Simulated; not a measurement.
# Exchange in KMnF₃, computed in two ways

KMnF₃ in the cubic space group Pm3̄m, a = 4.189 Å. Both sets of couplings belong to the same antiferromagnetic state, calculated with the PBEsol+U functional (a plane-wave cutoff of 420 eV and 3 × 6 × 6 k-points for the magnetic cell of 10 atoms), with U = 4 eV on Mn d. One comes from small turns of the moments, whose directions were held while everything else could respond; the other from the magnetic force theorem: the moments turn rigidly by small angles and nothing else responds. Energies follow E = −Σ J(ij) e(i)·e(j) with each pair counted twice, so J > 0 favours parallel moments.

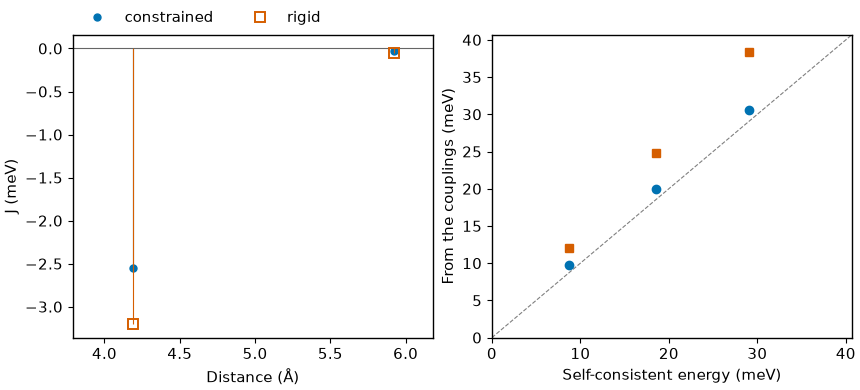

At 4.19 Å, where coupling is strongest, J is −2.55 meV with constrained and −3.20 meV with rigid moments. The second plot sets the energies of three other collinear orders, as the couplings predict them, against self-consistent runs (all per magnetic atom and from this state). The constrained set is off by 1.57 meV at most, the rigid one by 9.36 meV, and the constrained set is closer for every order. Rigid moments are the cheaper approximation; they can miss the size of a coupling and at times its sign. In experiment too, the crystal is an antiferromagnet.

Wall times of the underlying runs (PBEsol+U, spin-polarised, KMnF3, cutoff 420 eV), all on 4 threads of Arm Neoverse V1, shared host:

| run | atoms | k-mesh | runs | wall time |
| --- | --- | --- | --- | --- |
| SCF | 5 | 6×6×6 | 1 | 2.9 s |
| SCF | 10 | 6×3×6 | 1 | 6.2 s |
| SCF | 10 | 6×6×3 | 1 | 5.6 s |
| SCF, exchange couplings and bands, from a saved state | 10 | 3×6×6 | 2 | 25 to 84 s each |

Each time is that of one step. Some steps read the files of earlier runs, which need not all be listed here.
